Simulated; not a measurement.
# ZrB2: response to strain

Aim: deform ZrB2 (zz strain of -3 %) and compute stress, forces and field gradients with LAPW, PAW and all-electron datasets made for the crystal.

Program: an electronic-structure code. Level of theory: DFT PBE, scalar-relativistic. These are calculated values, not measurements.

**1. The structure to begin with**

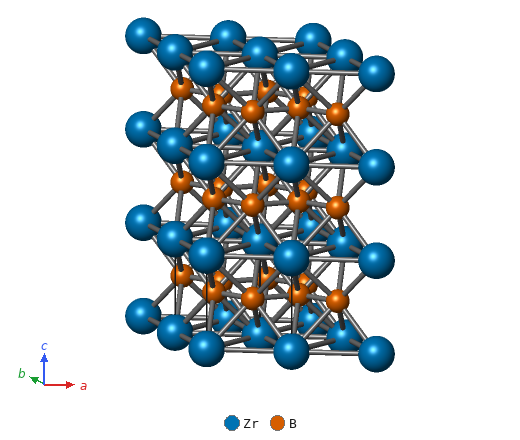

Start, viewed slightly off an axis; zirconium blue, boron orange. 2×2×3 cells are drawn. Atoms on the faces are drawn again on the opposite ones.

Coordinates:

```cif
data_structure
_symmetry_space_group_name_H-M 'P6/mmm'
_symmetry_Int_Tables_number 191
_cell_length_a 3.1650
_cell_length_b 3.1650
_cell_length_c 3.5200
_cell_angle_alpha 90.000
_cell_angle_beta 90.000
_cell_angle_gamma 120.000
_cell_volume 30.54
loop_
_atom_site_label
_atom_site_type_symbol
_atom_site_symmetry_multiplicity
_atom_site_Wyckoff_symbol
_atom_site_fract_x
_atom_site_fract_y
_atom_site_fract_z
_atom_site_occupancy
Zr1 Zr 1 a 0.00000 0.00000 0.00000 1
B1 B 2 d 0.33333 0.66667 0.50000 1
```

The file gives the conventional cell by its symmetry; the runs use the cell typed in the input.

Atoms are numbered in the order of the input: Zr1, B2, B3.

**2. The deformed structure**

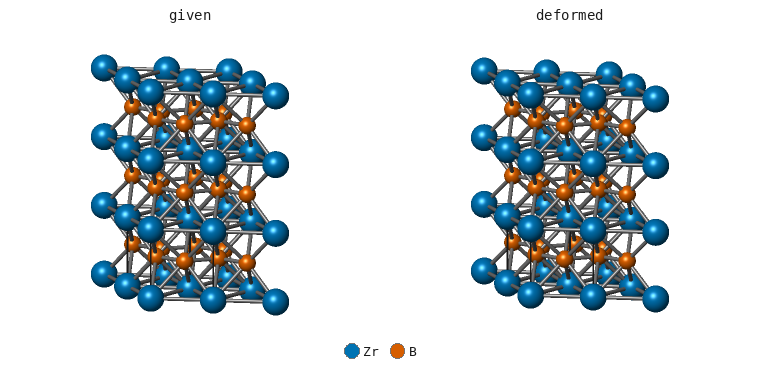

Given and deformed, at one scale.

Space group P6/mmm before, P6/mmm after.

**3. All-electron LAPW**

input.yaml

```yaml
crystal:
  lattice:
    - [3.1649998255, 0.0, 0.0]
    - [-1.5824999128, 2.7409702519, 0.0]
    - [0.0, 0.0, 3.4144]
  atoms:
    - { symbol: Zr, position: [0.0, 0.0, 0.0] }
    - { symbol: B, position: [0.3333333333, 0.6666666667, 0.5] }
    - { symbol: B, position: [0.6666666667, 0.3333333333, 0.5] }
kpoints:
  mp_grid: { grid: [12, 12, 9] }
  band_path:
    path:
      - [0.0, 0.0, 0.0]
      - [0.5, 0.0, 0.0]
      - [0.3333333333, 0.3333333333, 0.0]
      - [0.0, 0.0, 0.0]
      - [0.0, 0.0, 0.5]
      - [0.5, 0.0, 0.5]
      - [0.3333333333, 0.3333333333, 0.5]
      - [0.0, 0.0, 0.5]
      - [0.5, 0.0, 0.5]
    npoints: 5
scf:
  occupations: { method: fermi_dirac, width: 0.05 }
hamiltonian:
  xc: pbe
  pseudopotentials: { kind: all_electron, lapw: { basis_error: 0.001 } }
output:
  forces: true
  stress: true
  eigenvalues: true
```

Command:

```bash
$ dft run input.yaml --threads 1 --pin off --max-ram 6144MiB --backend cpu --events-out ev --progress --plain --runs-dir out
```

Standard output, cut to the lines that bear on the results:

```text
LAPW: plane waves up to 8.621 Å⁻¹, error target 1.0e-3 eV per atom; small_component_spin mean_spin; B in spheres of 0.914 Å, 5 of its electrons in bands, Dirac shells []; Zr in spheres of 1.247 Å, 30 of its electrons in bands, Dirac shells []
[...]
Pseudopotentials: kind: all_electron
Pseudopotential: Zr, LAPW, valence charge 30, Koelling and Harmon's equation, gaussian nucleus
Pseudopotential: B, LAPW, valence charge 5, Koelling and Harmon's equation, gaussian nucleus
Functional definition: PBE
[...]
Crystal: 3 atoms, lattice volume = 29.621 Å³
Basis set: ecut = 283.13651513435536 eV, 327 PW (Γ), exchange–correlation at level 2
Bands: 24, of which v1, the nominal top of the filled ones, is band 20 counted from 1 (19 counted from 0)
Symmetry: 24 space group operations
Space group: P6/mmm (ITA 191), of the structure as read, at distance tolerance 3.1e-5 Å
k-points: 95 of 1296
[...]
SCF iter   1: F=—  HF=-99283.568600 eV  |F-HF|=—  |Δ(HF+E_count)|=         —  Δρ=7.20e-2  dr2=2.93e0  ethr=7.32e-3  ⟨swp⟩=2.0  Hψ=14940  notcnv=0
[...]
the basis was enlarged: its passes take 62.5 KiB over the memory plan, 1 of 1 planned eigensolver slots
[...]
SCF iter   7: F=-99282.488371 eV  HF=-99282.488371 eV  |F-HF|=3.84e-9  |Δ(HF+E_count)|=   2.40e-7  Δρ=3.02e-6  dr2=3.29e-9  ethr=5.12e-10  ⟨swp⟩=3.0  Hψ=6795  notcnv=0
[...]
NSCF: frozen V_eff on 41 k-points
SCF converged after 7 iterations
Free energy (F): -99282.488371 eV
[...]
E sigma→0 (E₀):  -99282.487232 eV
Entropy (-TS):   -0.002279 eV (-0.760 meV/atom)
Fermi energy:    18.033718 eV
[...]
--- Forces (eV/Å), atoms counted from 1 ---
  atom   1  Zr    -0.00000000    -0.00000000     0.00000000
  atom   2  B      0.00000000    -0.00000000     0.00000000
  atom   3  B     -0.00000000     0.00000000     0.00000000
[...]
--- Stress (GPa, compression-positive) ---
        6.199171       0.000000       0.000000
        0.000000       6.199171       0.000000
        0.000000       0.000000      18.153961
  P = ⅓ Tr σ = 10.1841 GPa (101.841 kbar)
--- Band table (eV; the first three rows and the last of 95) ---
  k-point 0: bands = ["-380.1730", "-293.0640", "-293.0497", "-293.0497", "-155.3687", "-155.3591", "-150.2184", "-150.2156", "-150.2156", "-150.2043", "-150.2043", "-30.4953", "-8.6789", "-8.1506", "-8.1506", "5.1016", "15.0234", "15.0234", "15.3749", "15.8986", "21.5191", "21.5191", [...]
[...]
```

Wall time 31 s (1 thread of Arm Neoverse N1, shared host); peak memory 0.37 GiB.

In short: pressure 10.18 GPa; no gap.

**4. PAW on the default files**

input.yaml

```yaml
crystal:
  lattice:
    - [3.1649998255, 0.0, 0.0]
    - [-1.5824999128, 2.7409702519, 0.0]
    - [0.0, 0.0, 3.4144]
  atoms:
    - { symbol: Zr, position: [0.0, 0.0, 0.0] }
    - { symbol: B, position: [0.3333333333, 0.6666666667, 0.5] }
    - { symbol: B, position: [0.6666666667, 0.3333333333, 0.5] }
kpoints:
  mp_grid: { grid: [12, 12, 9] }
scf:
  occupations: { method: fermi_dirac, width: 0.05 }
hamiltonian:
  xc: pbe
  pseudopotentials: { kind: paw }
output:
  forces: true
  stress: true
  eigenvalues: true
  efg: { contact_densities: true }
```

Command:

```bash
$ dft run input.yaml --threads 1 --pin off --max-ram 6144MiB --backend cpu --events-out ev --progress --plain --runs-dir out
```

Standard output, cut to the lines that bear on the results:

```text
Zr: output.efg is read without spin–orbit coupling, which moves field gradients at and beside such atoms by some per cent and up to a factor of two; PAW files take it under magnetization.noncollinear and magnetization.spin_orbit
[...]
Pseudopotentials: kind: paw
Pseudopotential: Zr, paw, valence charge 12, recommended cutoff 420 eV (normal)
Pseudopotential: B, paw, valence charge 3, recommended cutoff 420 eV (normal)
Functional definition: PBE
[...]
Crystal: 3 atoms, lattice volume = 29.621 Å³
Basis set: ecut = 420 eV, 563 PW (Γ), exchange–correlation on 48×48×48 points (8 copies of the dense FFT grid, shifted against one another)
Bands: 13, of which v1, the nominal top of the filled ones, is band 9 counted from 1 (8 counted from 0)
Symmetry: 24 space group operations
Space group: P6/mmm (ITA 191), of the structure as read, at distance tolerance 3.1e-5 Å
k-points: 95 of 1296
[...]
--- Stress (GPa, compression-positive) ---
        6.181740       0.000000       0.000000
        0.000000       6.181740       0.000000
        0.000000       0.000000      18.071382
  P = ⅓ Tr σ = 10.1450 GPa (101.450 kbar)
--- PAW observables at the nuclei: V_zz in 10²¹ V/m², potentials from the cell's mean, atoms counted from 1 ---
  atom   1  Zr V_zz =    +4.037235   η = 0.0000   by run symmetry: allowed
            electrostatic potential = -5931.184206 V   contact ρ = 490515.650356 e/Å³
  atom   2  B  V_zz =    -0.113205   η = 0.0000   by run symmetry: allowed
            electrostatic potential = -333.497935 V   contact ρ = 486.156201 e/Å³
  atom   3  B  V_zz =    -0.113205   η = 0.0000   by run symmetry: allowed
            electrostatic potential = -333.497935 V   contact ρ = 486.156201 e/Å³
--- Band table (eV; the first three rows and the last of 95) ---
  k-point 0: bands = ["-32.0344", "-10.2181", "-9.6887", "-9.6887", "3.5606", "13.4846", "13.4846", "13.8338", "14.3596", "19.9765", "19.9765", "21.0551", "21.0616"]
[...]
```

Run time: 5.5 s. Hardware: 1 thread of Arm Neoverse N1, shared host; peak memory 0.36 GiB.

This run gives: pressure 10.14 GPa; no gap; Vzz Zr1 4.04 (η = 0.00), B2 -0.11 (η = 0.00) (10²¹ V/m²).

**5. Datasets made for this crystal**

input.yaml, as its differences from that of step 4:

```diff
@@ -15,3 +15,3 @@
   xc: pbe
-  pseudopotentials: { kind: paw }
+  pseudopotentials: { kind: all_electron, datasets: crystal }
 output:
```

Command:

```bash
$ dft run input.yaml --threads 1 --pin off --max-ram 6144MiB --backend cpu --events-out ev --progress --plain --runs-dir out
```

Standard output, cut to the lines that bear on the results:

```text
[...]
Zr: output.efg is read without spin–orbit coupling, which moves field gradients at and beside such atoms by some per cent and up to a factor of two; PAW files take it under magnetization.noncollinear and magnetization.spin_orbit
[...]
Pseudopotentials: kind: all_electron
Pseudopotential: Zr, paw, valence charge 12, recommended cutoff 320 eV (normal), Koelling and Harmon's equation, gaussian nucleus
Pseudopotential: B, paw, valence charge 3, recommended cutoff 320 eV (normal), Koelling and Harmon's equation, gaussian nucleus
Functional definition: PBE
[...]
Crystal: 3 atoms, lattice volume = 29.621 Å³
Basis set: ecut = 320 eV, 387 PW (Γ), exchange–correlation on 40×40×40 points (8 copies of the dense FFT grid, shifted against one another)
Bands: 13, of which v1, the nominal top of the filled ones, is band 9 counted from 1 (8 counted from 0)
Symmetry: 24 space group operations
[...]
  atom   3  B      0.00000000     0.00000000     0.00000000
[...]
--- Stress (GPa, compression-positive) ---
        6.198987       0.000000       0.000000
        0.000000       6.198987       0.000000
        0.000000       0.000000      18.158792
  P = ⅓ Tr σ = 10.1856 GPa (101.856 kbar)
--- PAW observables at the nuclei: V_zz in 10²¹ V/m², potentials from the cell's mean, atoms counted from 1 ---
  atom   1  Zr V_zz =    +4.025414   η = 0.0000   by run symmetry: allowed
            electrostatic potential = -5931.085153 V   contact ρ = 490582.468937 e/Å³
  atom   2  B  V_zz =    -0.087067   η = 0.0000   by run symmetry: allowed
            electrostatic potential = -333.542061 V   contact ρ = 486.179608 e/Å³
  atom   3  B  V_zz =    -0.087067   η = 0.0000   by run symmetry: allowed
            electrostatic potential = -333.542061 V   contact ρ = 486.179608 e/Å³
--- Band table (eV; the first three rows and the last of 95) ---
  k-point 0: bands = ["-30.4951", "-8.6787", "-8.1505", "-8.1505", "5.1016", "15.0233", "15.0233", "15.3749", "15.8986", "21.5191", "21.5191"]
[...]
```

Run time: 14 s. Hardware: 1 thread of Arm Neoverse N1, shared host; peak memory 0.45 GiB.

This run gives: pressure 10.19 GPa; no gap; Vzz Zr1 4.03 (η = 0.00), B2 -0.09 (η = 0.00) (10²¹ V/m²).

**6. Stress and forces compared**

Stress (GPa, compression positive):

```csv
method,xx,yy,zz,yz,xz,xy
LAPW,6.20,6.20,18.15,0.00,0.00,0.00
PAW,6.18,6.18,18.07,0.00,0.00,0.00
crystal datasets,6.20,6.20,18.16,0.00,0.00,0.00
```

| method | pressure (GPa) | Vzz Zr1 (10²¹ V/m²) | Vzz B2 (10²¹ V/m²) | SCF cycles, all passes |
| --- | --- | --- | --- | --- |
| LAPW | 10.18 | – | – | 7 |
| PAW | 10.14 | 4.04 | -0.11 | 6 |
| crystal datasets | 10.19 | 4.03 | -0.09 | 8 |

**7. What came out**

| quantity | value |
| --- | --- |
| pressure | LAPW 10.18, PAW 10.14, crystal datasets 10.19 GPa |
| largest shear or deviatoric stress (LAPW) | 7.97 GPa |

What this shows: The largest part of the stress beyond the pressure is 7.97 GPa in size, in the zz component; the atoms are carried along and not relaxed. No run of the undeformed cell stands beside it, so the pressure holds what the given cell had before the change. PAW: stress within 0.08 GPa of LAPW. Crystal datasets: stress within 0.01 GPa of LAPW.
